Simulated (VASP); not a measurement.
# CeO₂: zone-centre modes as displacements

Cerianite (CeO₂, space group Fm3̄m, No. 225); a = 5.416 Å. Drawn are two of the zone-centre modes. The arrows give direction and relative size of each atom's displacement. Modes computed with LDA+U in VASP, at the computed lattice constants.

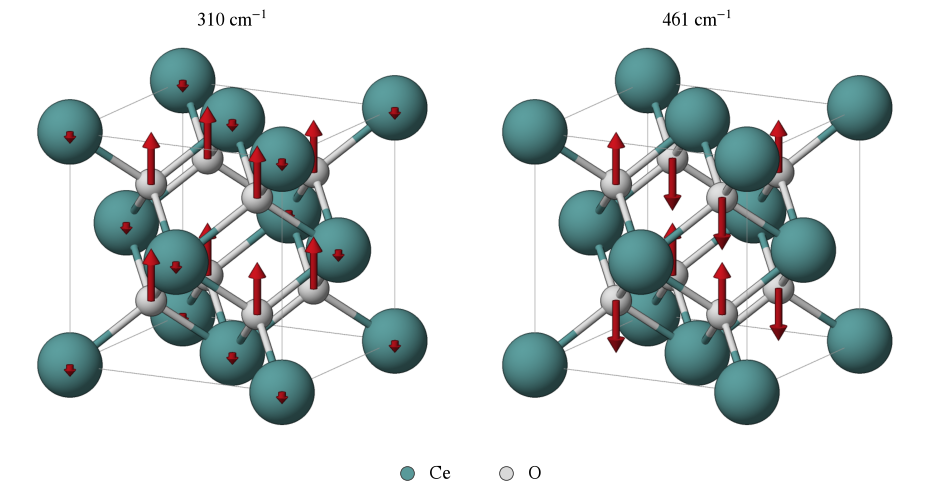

- The mode at 310 cm⁻¹ is threefold, so the motion can also point elsewhere; in it O has 81 % of the kinetic energy.
- The mode at 461 cm⁻¹ is threefold, so the motion can also point elsewhere; in it the Ce atom stays at rest and the O atoms move.

The run is spin-polarised.

Measured cost: 5.1 min on 2 MPI ranks of Intel Xeon Platinum 8488C (Sapphire Rapids), shared host (VASP, finite displacements, LDA+U, spin-polarised, CeO2, 3 atoms, k-mesh 8×8×8, cutoff 520 eV).
